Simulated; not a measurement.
**Geometry relaxation of CePb3 (part 1 of 2)**

System: CePb3 (Pm-3m, 4 atoms in the cell).
Method: DFT with PBE, PAW plane waves, no spin polarisation.

The structure derives from an entry of the Crystallography Open Database. Figures and captions count atoms from 1; the log counts them from 0 in places.

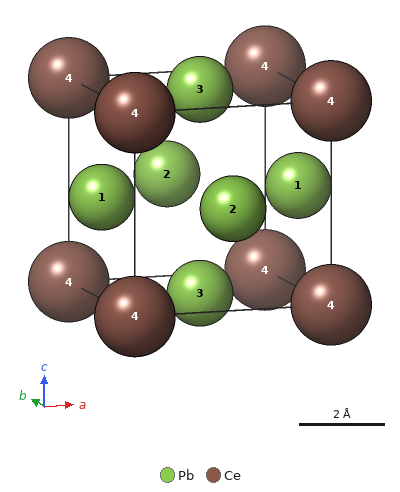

Figure 1. The input geometry (spheres-only view of the cell of the calculation, seen slightly off an axis; atoms are numbered from 1 in the order of the input).

### Input file
```yaml
crystal:
  lattice:
    - [4.885826, 0.0, 0.0]
    - [0.0, 4.885826, 0.0]
    - [0.0, 0.0, 4.885826]
  atoms:
    - { symbol: Pb, position: [0.0, 0.5, 0.5] }
    - { symbol: Pb, position: [0.5, 0.0, 0.5] }
    - { symbol: Pb, position: [0.5, 0.5, 0.0] }
    - { symbol: Ce, position: [0.0, 0.0, 0.0] }
kpoints:
  mp_grid: { grid: [5, 5, 5], shift: [0, 0, 0] }
magnetization:
  spin_polarized: false
scf:
  occupations: { method: fermi_dirac }
  lower_state_search: "off"
hamiltonian:
  pseudopotentials: { kind: paw }
  xc: pbe
basis:
  ecutwfc: 420
  fft_grid_basis: typed
relax:
  max_steps: 80
  cell: { p_target: 5.0 }
  f_tol: 0.03
output:
  forces: true
  stress: true
  eigenvalues: true
  bader: true
  populations: true
  elf: true
  write_potential: true
  volumetric_format: npy
  dos:
    e_range: [-12, 8]
    de: 0.05
    projected: { site_lists: { Ce: [Ce], Pb: [Pb] } }
checkpoint:
  read: saved_state
```

Run on 2 threads of Intel Xeon @ 2.50GHz (Skylake/Cascade Lake), 16 GiB of memory available, shared host.

Command:
```bash
dft run input.yaml --threads 2 --pin off --max-ram 2560MiB --backend cpu --events-out ev --progress --plain --runs-dir out
```

### What the program printed
```
Warning: checkpoint.read: basis.xc_grid differs: saved 1, current 2 (points along each axis for each point of the dense box; where the key is left out runs that use forces, runs that use the stress, dielectric runs by a finite field, finite-displacement phonons, runs of phonons.displacement_patterns under a GGA or a meta-GGA, phonons by method: dfpt, dielectric runs by the response, runs on support functions, runs on PAW files under a meta-GGA or a hybrid on one, runs at kind: all_electron or under a hybrid on a GGA, runs under a text's formulas of a gradient, and runs on PAW files that evaluate rPW86 or Becke's exchange or LYP's correlation can take a finer level, which can go by the root key accuracy; a number is taken as typed: the saved number, typed, holds this deck to the state's level, where the deck is accepted there); the SCF iterates at this deck's level from the saved density; a trajectory continued from that state goes on on another energy surface; basis.xc_grid: 1, typed and accepted, keeps it on the saved one
Ce: projections on atomic orbitals take those of the free atom [Kr 4d10] 4f1 5s2 5p6 5d1 6s2, of charge +0.00 (hamiltonian.pseudopotentials.projection_atoms); the dataset's partial waves leave at most 1.4e-5 of an orbital's norm unspanned inside its sphere
band count auto-derived: 37 (N_el = 54.0; filled up to band 27; 33 by the electrons, moments and atoms)
Engine: dft, x86_64-unknown-linux-gnu
Pseudopotentials: kind: paw
Pseudopotential: Pb, paw, valence charge 14, recommended cutoff 420 eV (normal), Pb.paw
Pseudopotential: Ce, paw, valence charge 12, recommended cutoff 420 eV (normal), Ce.paw
Functional definition: PBE
  parameter kappa = 0.804
  parameter beta = 0.06672455060314922
  exchange = pbe_x(kappa = kappa, mu = beta*pi^2/3)
  correlation = pbe_c(beta = beta)
Crystal: 4 atoms, lattice volume = 116.631 Å³
Basis set: ecut = 420 eV, 2301 PW (Γ), exchange–correlation on 72×72×72 points (8 copies of the dense FFT grid, shifted against one another)
Bands: 37, of which v1, the nominal top of the filled ones, is band 27 counted from 1 (26 counted from 0)
Symmetry: 48 space group operations
Space group: Pm-3m (ITA 221), of the structure as read, at distance tolerance 4.9e-5 Å
k-points: 10 of 125
Non-local potential: Pb, projectors of the file, l = 0: 2, l = 1: 2, l = 2: 2, l = 3: 2
Non-local potential: Ce, projectors of the file, l = 0: 3, l = 1: 2, l = 2: 2, l = 3: 3
PAW form: soft (Blöchl's): semilocal exchange-correlation on the pseudo side does not see the compensation charge
PAW one-centre angular grid: Pb, 590 points (default); XC on 64 Gauss nodes
PAW one-centre angular grid: Ce, 590 points (default); XC on 64 Gauss nodes
Initial density: read from a saved state, or passed on in memory by an earlier SCF of this step, an earlier step, the calling program or the single point that the run made first
Initial wavefunctions: pseudopotential atomic-orbital guess
Functional: x = pbe(κ = 0.804, μ = 0.2195149727645171), c = pbe(β = 0.06672455060314922)
iter 1 solved again at ethr=1.18e-4 eV; its pass at ethr=3.10e-3 eV (dr2=6.39e-2 eV) is discarded
SCF iter   1: F=—  HF=-42296.356063 eV  |F-HF|=—  |Δ(HF+E_count)|=         —  Δρ=6.28e-3  dr2=6.57e-2  ethr=1.18e-4  ⟨swp⟩=1.2  Hψ=1950  notcnv=0
preconditioner: auto → Kerker (q_TF=auto, 2.400 Å⁻¹)  [metal: Δε(μ)=0.067 eV  Ē_g=13.944 eV  σ=0.100 eV  W_gap=0.17  n_scr=26 (ndim 8)  ℏωp=24.8 eV  f_vac=0.001  D(μ)=5.28/eV (n_scr^D=32)]
SCF iter   2: F=—  HF=-42296.354096 eV  |F-HF|=—  |Δ(HF+E_count)|=   1.97e-3  Δρ=3.46e-3  dr2=2.12e-2  ethr=1.18e-4  ⟨swp⟩=1.0  Hψ=370  notcnv=0
SCF iter   3: F=—  HF=-42296.352987 eV  |F-HF|=—  |Δ(HF+E_count)|=   1.11e-3  Δρ=3.29e-4  dr2=1.60e-4  ethr=3.93e-5  ⟨swp⟩=1.1  Hψ=373  notcnv=0
SCF iter   4: F=—  HF=-42296.352965 eV  |F-HF|=—  |Δ(HF+E_count)|=   2.14e-5  Δρ=1.78e-4  dr2=4.44e-5  ethr=2.96e-7  ⟨swp⟩=2.1  Hψ=646  notcnv=0
SCF iter   5: F=—  HF=-42296.352985 eV  |F-HF|=—  |Δ(HF+E_count)|=   1.97e-5  Δρ=3.97e-5  dr2=2.55e-6  ethr=8.22e-8  ⟨swp⟩=1.6  Hψ=379  notcnv=0
SCF iter   6: F=-42296.352985 eV  HF=-42296.352985 eV  |F-HF|=1.11e-8  |Δ(HF+E_count)|=   1.82e-7  Δρ=5.99e-6  dr2=7.04e-8  ethr=1.85e-10  ⟨swp⟩=8.3  Hψ=2844  notcnv=0
SCF 1 converged in 6 iterations: F = -42296.352985 eV  dr2 = 7.04e-8
  greatest PAW one-centre occupation: 0.978 electrons in one spin orbital (limit 2), on the Pb atom at site 1 (counted from 0), in its partial waves of l = 2
relax step   1: F+E_penalty+E_count = -42296.35298484 eV  Δ(F+E_penalty+E_count) = +0.000e0 eV  max|allowed force component| = 1.061e-28 eV/Å  Δτ_max = 0.0000 Å  P = +0.668 GPa  Ω = 116.631 Å³  (6 SCF iters, dr2 threshold 1.00e-7 eV, accepted)
Crystal: 4 atoms, lattice volume = 103.846 Å³
Basis set: ecut = 420 eV, 2007 PW (Γ), exchange–correlation on 72×72×72 points (8 copies of the dense FFT grid, shifted against one another)
Initial density: handed on by an earlier stage of this run
Initial wavefunctions: those handed on with the density
iter 1 solved again at ethr=1.14e-3 eV; its pass at ethr=3.10e-3 eV (dr2=6.13e-1 eV) is discarded
SCF iter   1: F=—  HF=-42296.094931 eV  |F-HF|=—  |Δ(HF+E_count)|=         —  Δρ=1.38e-2  dr2=6.04e-1  ethr=1.14e-3  ⟨swp⟩=1.0  Hψ=2132  notcnv=0
preconditioner: auto → Kerker (q_TF=auto, 2.447 Å⁻¹)  [metal: Δε(μ)=0.173 eV  Ē_g=13.908 eV  σ=0.100 eV  W_gap=0.37  n_scr=26 (ndim 8)  ℏωp=26.3 eV  f_vac=0.001  D(μ)=5.20/eV (n_scr^D=56)]
SCF iter   2: F=—  HF=-42296.048570 eV  |F-HF|=—  |Δ(HF+E_count)|=   4.64e-2  Δρ=8.55e-3  dr2=2.40e-1  ethr=1.12e-3  ⟨swp⟩=1.0  Hψ=370  notcnv=0
SCF iter   3: F=—  HF=-42296.017462 eV  |F-HF|=—  |Δ(HF+E_count)|=   3.11e-2  Δρ=1.16e-3  dr2=2.51e-3  ethr=4.44e-4  ⟨swp⟩=2.1  Hψ=515  notcnv=0
SCF iter   4: F=—  HF=-42296.017310 eV  |F-HF|=—  |Δ(HF+E_count)|=   1.52e-4  Δρ=2.66e-4  dr2=1.17e-4  ethr=4.64e-6  ⟨swp⟩=2.0  Hψ=618  notcnv=0
SCF iter   5: F=—  HF=-42296.017314 eV  |F-HF|=—  |Δ(HF+E_count)|=   3.96e-6  Δρ=1.33e-4  dr2=2.32e-5  ethr=2.17e-7  ⟨swp⟩=2.4  Hψ=587  notcnv=0
SCF iter   6: F=—  HF=-42296.017312 eV  |F-HF|=—  |Δ(HF+E_count)|=   2.03e-6  Δρ=6.91e-5  dr2=4.16e-6  ethr=4.30e-8  ⟨swp⟩=2.0  Hψ=575  notcnv=0
SCF iter   7: F=-42296.017311 eV  HF=-42296.017311 eV  |F-HF|=6.41e-8  |Δ(HF+E_count)|=   3.58e-7  Δρ=1.36e-5  dr2=1.86e-7  ethr=7.41e-10  ⟨swp⟩=9.5  Hψ=3024  notcnv=0
SCF 2 converged in 7 iterations: F = -42296.017311 eV  dr2 = 1.86e-7
relax step   2: F+E_penalty+E_count = -42296.01731126 eV  Δ(F+E_penalty+E_count) = +3.357e-1 eV  max|allowed force component| = 2.003e-29 eV/Å  Δτ_max = 0.0000 Å  P = +8.635 GPa  Ω = 103.846 Å³  energy of the carried Pulay correction = +1.664e-3 eV  (7 SCF iters, dr2 threshold 4.00e-7 eV, accepted)
Crystal: 4 atoms, lattice volume = 109.313 Å³
Basis set: ecut = 420 eV, 2103 PW (Γ), exchange–correlation on 72×72×72 points (8 copies of the dense FFT grid, shifted against one another)
iter 1 solved again at ethr=2.22e-4 eV; its pass at ethr=3.10e-3 eV (dr2=1.20e-1 eV) is discarded
SCF iter   1: F=—  HF=-42296.256523 eV  |F-HF|=—  |Δ(HF+E_count)|=         —  Δρ=5.89e-3  dr2=1.23e-1  ethr=2.22e-4  ⟨swp⟩=1.0  Hψ=2014  notcnv=0
preconditioner: auto → Kerker (q_TF=auto, 2.426 Å⁻¹)  [metal: Δε(μ)=0.066 eV  Ē_g=14.153 eV  σ=0.100 eV  W_gap=0.16  n_scr=26 (ndim 8)  ℏωp=25.6 eV  f_vac=0.001  D(μ)=4.65/eV (n_scr^D=32)]
SCF iter   2: F=—  HF=-42296.246322 eV  |F-HF|=—  |Δ(HF+E_count)|=   1.02e-2  Δρ=3.64e-3  dr2=4.96e-2  ethr=2.22e-4  ⟨swp⟩=1.0  Hψ=370  notcnv=0
SCF iter   3: F=—  HF=-42296.239136 eV  |F-HF|=—  |Δ(HF+E_count)|=   7.19e-3  Δρ=4.84e-4  dr2=4.17e-4  ethr=9.19e-5  ⟨swp⟩=2.0  Hψ=453  notcnv=0
SCF iter   4: F=—  HF=-42296.239112 eV  |F-HF|=—  |Δ(HF+E_count)|=   2.35e-5  Δρ=1.62e-4  dr2=7.18e-5  ethr=7.73e-7  ⟨swp⟩=2.4  Hψ=628  notcnv=0
SCF iter   5: F=—  HF=-42296.239112 eV  |F-HF|=—  |Δ(HF+E_count)|=   2.15e-7  Δρ=5.77e-5  dr2=5.26e-6  ethr=1.33e-7  ⟨swp⟩=2.0  Hψ=444  notcnv=0
SCF iter   6: F=—  HF=-42296.239112 eV  |F-HF|=—  |Δ(HF+E_count)|=   9.83e-8  Δρ=1.76e-5  dr2=5.56e-7  ethr=9.74e-9  ⟨swp⟩=2.0  Hψ=458  notcnv=0
SCF iter   7: F=-42296.239112 eV  HF=-42296.239112 eV  |F-HF|=5.83e-8  |Δ(HF+E_count)|=   2.01e-8  Δρ=8.75e-6  dr2=8.48e-8  ethr=7.41e-10  ⟨swp⟩=10.5  Hψ=2846  notcnv=0
SCF 3 converged in 7 iterations: F = -42296.239112 eV  dr2 = 8.48e-8
  greatest PAW one-centre occupation: 0.978 electrons in one spin orbital (limit 2), on the Pb atom at site 2 (counted from 0), in its partial waves of l = 2
relax step   3: F+E_penalty+E_count = -42296.23911188 eV  Δ(F+E_penalty+E_count) = -2.218e-1 eV  max|allowed force component| = 9.368e-30 eV/Å  Δτ_max = 0.0000 Å  P = +4.597 GPa  Ω = 109.313 Å³  energy of the carried Pulay correction = +9.129e-4 eV  (7 SCF iters, dr2 threshold 4.00e-7 eV, accepted)
Crystal: 4 atoms, lattice volume = 108.741 Å³
iter 1 solved again at ethr=2.03e-6 eV; its pass at ethr=3.10e-3 eV (dr2=1.10e-3 eV) is discarded
SCF iter   1: F=—  HF=-42296.222266 eV  |F-HF|=—  |Δ(HF+E_count)|=         —  Δρ=5.93e-4  dr2=1.25e-3  ethr=2.03e-6  ⟨swp⟩=2.8  Hψ=1846  notcnv=0
preconditioner: auto → Kerker (q_TF=auto, 2.428 Å⁻¹)  [metal: Δε(μ)=0.052 eV  Ē_g=14.037 eV  σ=0.100 eV  W_gap=0.13  n_scr=26 (ndim 8)  ℏωp=25.7 eV  f_vac=0.001  D(μ)=4.94/eV (n_scr^D=32)]
SCF iter   2: F=—  HF=-42296.222162 eV  |F-HF|=—  |Δ(HF+E_count)|=   1.04e-4  Δρ=3.66e-4  dr2=4.76e-4  ethr=2.03e-6  ⟨swp⟩=1.0  Hψ=370  notcnv=0
SCF iter   3: F=—  HF=-42296.222100 eV  |F-HF|=—  |Δ(HF+E_count)|=   6.21e-5  Δρ=4.28e-5  dr2=7.76e-6  ethr=8.81e-7  ⟨swp⟩=2.0  Hψ=409  notcnv=0
SCF iter   4: F=—  HF=-42296.222119 eV  |F-HF|=—  |Δ(HF+E_count)|=   1.90e-5  Δρ=2.15e-5  dr2=8.46e-7  ethr=1.44e-8  ⟨swp⟩=2.0  Hψ=447  notcnv=0
iter 5 did not close the SCF: its close was put off for the readings that it lacked (scf_convergence_deferred on its scf_iter line)
SCF iter   5: F=-42296.222119 eV  HF=-42296.222119 eV  |F-HF|=2.56e-9  |Δ(HF+E_count)|=   1.28e-7  Δρ=3.81e-6  dr2=2.45e-8  ethr=1.57e-9  ⟨swp⟩=2.0  Hψ=626  notcnv=0
SCF iter   6: F=-42296.222119 eV  HF=-42296.222119 eV  |F-HF|=4.37e-9  |Δ(HF+E_count)|=   4.39e-9  Δρ=2.60e-6  dr2=8.33e-9  ethr=4.53e-11  ⟨swp⟩=7.5  Hψ=2583  notcnv=0
the search or the solves at the SCF's close seem to have found levels that the self-consistency loop had missed (the run counts 1). By its estimate they hold 1.78e-12 electrons. The energies and the density leave them out; if the run goes on with those levels, later outputs use occupations computed again with them
SCF 4 converged in 6 iterations: F = -42296.222119 eV  dr2 = 8.33e-9
relax step   4: F+E_penalty+E_count = -42296.22211903 eV  Δ(F+E_penalty+E_count) = +1.699e-2 eV  max|allowed force component| = 4.830e-29 eV/Å  Δτ_max = 0.0000 Å  P = +4.969 GPa  Ω = 108.741 Å³  energy of the carried Pulay correction = +9.886e-4 eV  (6 SCF iters, dr2 threshold 4.00e-7 eV, accepted)
Basis set: ecut = 420 eV, 2103 PW (Γ), exchange–correlation on 64×64×64 points (8 copies of the dense FFT grid, shifted against one another)
Initial wavefunctions: pseudopotential atomic-orbital guess (no wavefunctions were taken with the density)
iter 1 solved again at ethr=4.61e-8 eV; its pass at ethr=3.10e-3 eV (dr2=2.49e-5 eV) is discarded
SCF iter   1: F=—  HF=-42296.221214 eV  |F-HF|=—  |Δ(HF+E_count)|=         —  Δρ=9.33e-5  dr2=1.80e-6  ethr=4.61e-8  ⟨swp⟩=3.7  Hψ=2740  notcnv=0
preconditioner: auto → Kerker (q_TF=auto, 2.428 Å⁻¹)  [metal: Δε(μ)=0.053 eV  Ē_g=14.049 eV  σ=0.100 eV  W_gap=0.13  n_scr=26 (ndim 8)  ℏωp=25.7 eV  f_vac=0.001  D(μ)=4.90/eV (n_scr^D=32)]
SCF iter   2: F=—  HF=-42296.221215 eV  |F-HF|=—  |Δ(HF+E_count)|=   1.18e-6  Δρ=4.79e-5  dr2=4.22e-7  ethr=3.34e-9  ⟨swp⟩=2.3  Hψ=611  notcnv=0
SCF iter   3: F=—  HF=-42296.221215 eV  |F-HF|=—  |Δ(HF+E_count)|=   3.39e-7  Δρ=6.61e-6  dr2=1.38e-8  ethr=7.82e-10  ⟨swp⟩=2.0  Hψ=556  notcnv=0
SCF iter   4: F=—  HF=-42296.221215 eV  |F-HF|=—  |Δ(HF+E_count)|=   6.40e-9  Δρ=3.33e-7  dr2=1.45e-10  ethr=2.56e-11  ⟨swp⟩=2.4  Hψ=656  notcnv=0
iter 5 did not close the SCF: its close was put off for the readings that it lacked (scf_convergence_deferred on its scf_iter line)
SCF iter   5: F=-42296.221215 eV  HF=-42296.221215 eV  |F-HF|=7.28e-12  |Δ(HF+E_count)|=  7.28e-12  Δρ=1.58e-7  dr2=2.88e-11  ethr=1.00e-12  ⟨swp⟩=2.1  Hψ=621  notcnv=0
SCF iter   6: F=-42296.221215 eV  HF=-42296.221215 eV  |F-HF|=7.28e-12  |Δ(HF+E_count)|=  1.46e-11  Δρ=3.89e-8  dr2=3.17e-12  ethr=1.00e-12  ⟨swp⟩=5.8  Hψ=1864  notcnv=0
SCF 5 converged in 6 iterations: F = -42296.221215 eV  dr2 = 3.17e-12
relax step   5: F+E_penalty+E_count = -42296.22121545 eV  Δ(F+E_penalty+E_count) = +9.036e-4 eV  max|allowed force component| = 2.745e-29 eV/Å  Δτ_max = 0.0000 Å  P = +4.965 GPa  Ω = 108.741 Å³  stress off target by 3.54e-2 GPa  SCF on the basis re-selected at this cell (its energy is not comparable with the rows above)  (6 SCF iters)
```

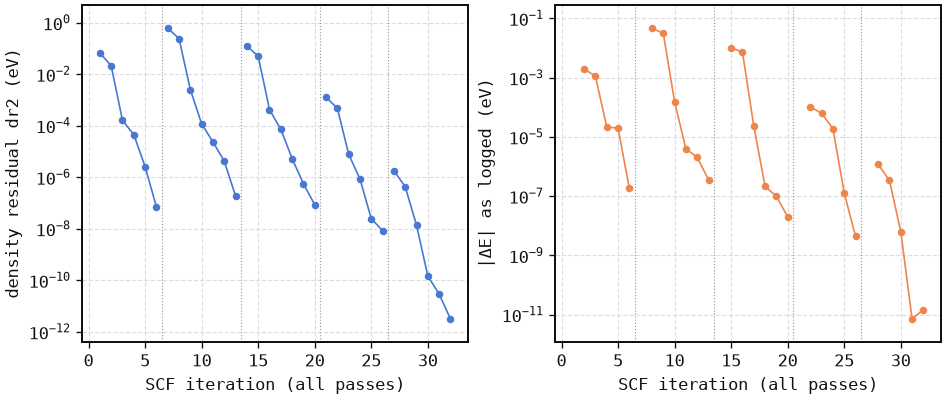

Figure 2. Convergence of the self-consistent field: density residual dr2 and size of the energy change against the SCF iteration. The dotted lines part the SCF passes of the relaxation: geometry steps, rejected trials and re-solves on a re-selected basis. The 5 passes take 6 to 7 iterations each, 32 in all.

Run time: the run behind this (4 atoms in its input) took 19 s on 2 threads of Intel Xeon Platinum 8259CL (Skylake/Cascade Lake). The machine was shared, and the program was a development build.
